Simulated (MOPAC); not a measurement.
# PM3 run of C4H6 (Bicyclo[1.1.0]butane)

We compute a structure relaxation of C4H6 (Bicyclo[1.1.0]butane). 

Program for the calculation: MOPAC 23.2.5.

5 further runs of the same task are left out: 1 that didn't finish, 4 set aside as unsound or not needed.

**The experiment to reproduce.**

From NIST CCCBDB, for the gas: dipole moment 0.68 D.

The runs below are set against these values where they give the same quantity.

## 1. The system as given

C4H6 has 10 atoms, charge 0, and is taken as a singlet. SMILES: `C1C2CC12`. All atoms were displaced at random from a relaxed shape. The run starts from this shape.

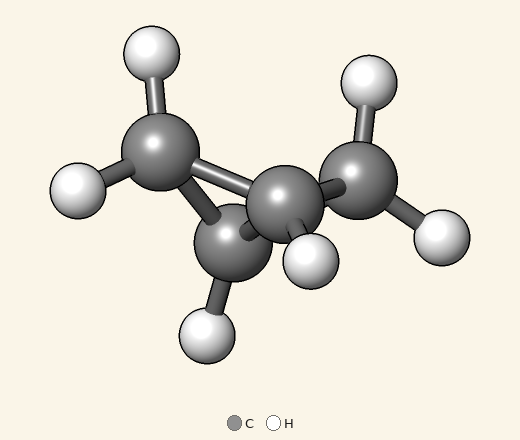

Viewed from a chosen angle; carbon grey, hydrogen white.

## 2. A geometry optimisation at PM3

The input, c4h6.mop:

```
CYCLES=300 GNORM=0.01 BONDS DISP PRECISE EF PM3 THREADS=1 AUX(PRECISION=6)
Bicyclo[1.1.0]butane, PM3
C1C2CC12
C     -0.496859     0.912410    -0.518497
C     -0.459922    -0.548527    -0.345681
C      0.232187    -0.614523     0.974333
C      0.747527     0.208372    -0.147614
H     -0.579057     1.307733    -1.524030
H     -1.021233     1.540681     0.216132
H     -0.701500    -1.334932    -1.051439
H     -0.213059    -0.149370     1.839119
H      0.784153    -1.530611     1.177544
H      1.692961     0.164140    -0.678979
```

Run with:

```console
$ mopac c4h6.mop
```

c4h6.out:

```text
MOPAC v23.2.5
PM3 CALCULATION RESULTS
[...]
 *  GNORM      - EXIT WHEN GRADIENT NORM DROPS BELOW 0.010
[...]
           Empirical Formula: C4 H6  =    10 atoms
      MOLECULAR POINT GROUP   :   C2v
[...]
 CYCLE:     1 TIME:   0.000 TIME LEFT:  2.00D  GRAD.:   116.454 HEAT:  74.63493
[...]
 CYCLE:    30 TIME:   0.000 TIME LEFT:  2.00D  GRAD.:     0.010 HEAT:  69.18814
[...]
     SCF FIELD WAS ACHIEVED
[...]
                              SUM =         69.18814 KCAL/MOL = FINAL HEAT OF FORMATION
          TOTAL ENERGY            =       -563.55742 EV
          ELECTRONIC ENERGY       =      -1961.23721 EV
          CORE-CORE REPULSION     =       1397.67980 EV
          COSMO AREA              =         98.53 SQUARE ANGSTROMS
          COSMO VOLUME            =         83.30 CUBIC ANGSTROMS
          GRADIENT NORM           =          0.00953          =       0.00301 PER ATOM
          IONIZATION POTENTIAL    =         10.244163 EV
          HOMO LUMO ENERGIES (EV) =        -10.244  2.163
          NO. OF FILLED LEVELS    =         11
          MOLECULAR WEIGHT        =         54.0914         POINT GROUP:  C2v
[...]
                             CARTESIAN COORDINATES
   1    C       -0.500960908     0.921069962    -0.525647283
   2    C       -0.465179354    -0.576711151    -0.367654092
   3    C        0.238829700    -0.627961575     0.963254275
   4    C        0.776618409     0.206293569    -0.170053067
   5    H       -0.601620779     1.335318456    -1.534759336
   6    H       -1.019356111     1.560264370     0.199432468
   7    H       -0.865238294    -1.367095366    -0.991164209
   8    H       -0.195346501    -0.165209529     1.857906141
   9    H        0.773959706    -1.544794601     1.233612962
  10    H        1.778818896     0.300122680    -0.570438702
           Empirical Formula: C4 H6  =    10 atoms
[...]
              NET ATOMIC CHARGES AND DIPOLE CONTRIBUTIONS
  ATOM NO.   TYPE          CHARGE      No. of ELECS.   s-Pop       p-Pop
    1          C          -0.069307        4.0693     1.15820     2.91111
    2          C          -0.210326        4.2103     1.20145     3.00888
    3          C          -0.069303        4.0693     1.15820     2.91110
    4          C          -0.210327        4.2103     1.20144     3.00888
    5          H           0.071585        0.9284     0.92841
    6          H           0.068917        0.9311     0.93108
    7          H           0.139129        0.8609     0.86087
    8          H           0.068917        0.9311     0.93108
    9          H           0.071586        0.9284     0.92841
   10          H           0.139129        0.8609     0.86087
 DIPOLE           X         Y         Z       TOTAL
 POINT-CHG.     0.040    -0.047    -0.069     0.092
 HYBRID         0.147    -0.170    -0.250     0.336
 SUM            0.187    -0.217    -0.319     0.429
[...]
 * JOB ENDED NORMALLY *
[...]
```

Run time: 0.1 s. Hardware: 1 thread of Arm Neoverse N1, shared host.

Steps, from the record of the run:

```
step  energy from the first frame kept (eV)  largest force (eV/Å)
   0                                 0.0000                3.1027
   2                                -0.1172                1.1856
   4                                -0.1652                1.0101
   6                                -0.2021                0.7742
   8                                -0.2192                0.4368
  10                                -0.2317                0.2361
  12                                -0.2354                0.0442
  14                                -0.2360                0.0472
  16                                -0.2361                0.0167
  18                                -0.2362                0.0111
  20                                -0.2362                0.0051
  22                                -0.2362                0.0025
  24                                -0.2362                0.0010
  26                                -0.2362                0.0003
  28                                -0.2362                0.0003
  29                                -0.2362                0.0003
```

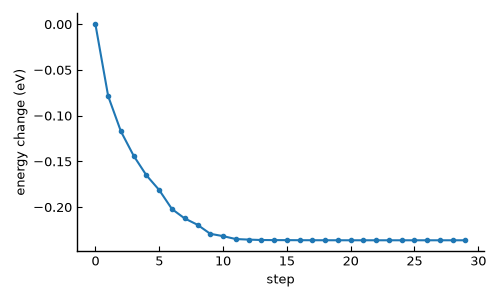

Energy along the run.

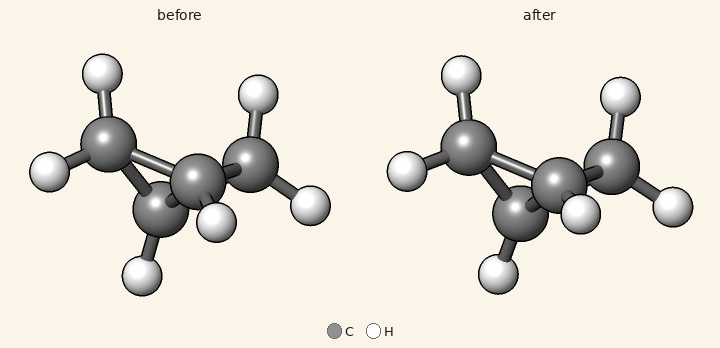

Before and after, at one scale.

After the run. Bond lengths: C1–C2 1.507 Å, C2–C3 1.507 Å, C1–C4 1.507 Å, C2–C4 1.481 Å, C3–C4 1.507 Å, C1–H5 1.095 Å, C1–H6 1.097 Å, C2–H7 1.083 Å, C3–H8 1.097 Å, C3–H9 1.095 Å, C4–H10 1.083 Å. Some angles: C1–C2–C3 97.9°, C1–C2–C4 60.6°, C3–C2–C4 60.6°, C2–C1–C4 58.9°, C2–C3–C4 58.9°, C1–C4–C2 60.6°, C1–C4–C3 97.9°, C2–C4–C3 60.6°, C1–C2–H7 131.0°, C3–C2–H7 131.0°.

## 3. What came out

At PM3:

| quantity | value |
| --- | --- |
| total energy at the end | -20.71035 Eh |
| dipole moment | 0.43 D |
| HOMO energy | -10.24 eV |
| LUMO energy | 2.16 eV |
| HOMO–LUMO gap | 12.41 eV |
| heat of formation | 69.2 kcal/mol |

In words: At the final geometry: Bond lengths: C1–C2 1.507 Å, C2–C3 1.507 Å, C1–C4 1.507 Å, C2–C4 1.481 Å, C3–C4 1.507 Å, C1–H5 1.095 Å, C1–H6 1.097 Å, C2–H7 1.083 Å, C3–H8 1.097 Å, C3–H9 1.095 Å, C4–H10 1.083 Å. Some angles: C1–C2–C3 97.9°, C1–C2–C4 60.6°, C3–C2–C4 60.6°, C2–C1–C4 58.9°, C2–C3–C4 58.9°, C1–C4–C2 60.6°, C1–C4–C3 97.9°, C2–C4–C3 60.6°, C1–C2–H7 131.0°, C3–C2–H7 131.0°. The optimisation took 29 steps and changed the energy by -0.236 eV. Experiment gives 0.68 D for the dipole moment (NIST CCCBDB), so the computed value is 0.25 D (37 %) too low.
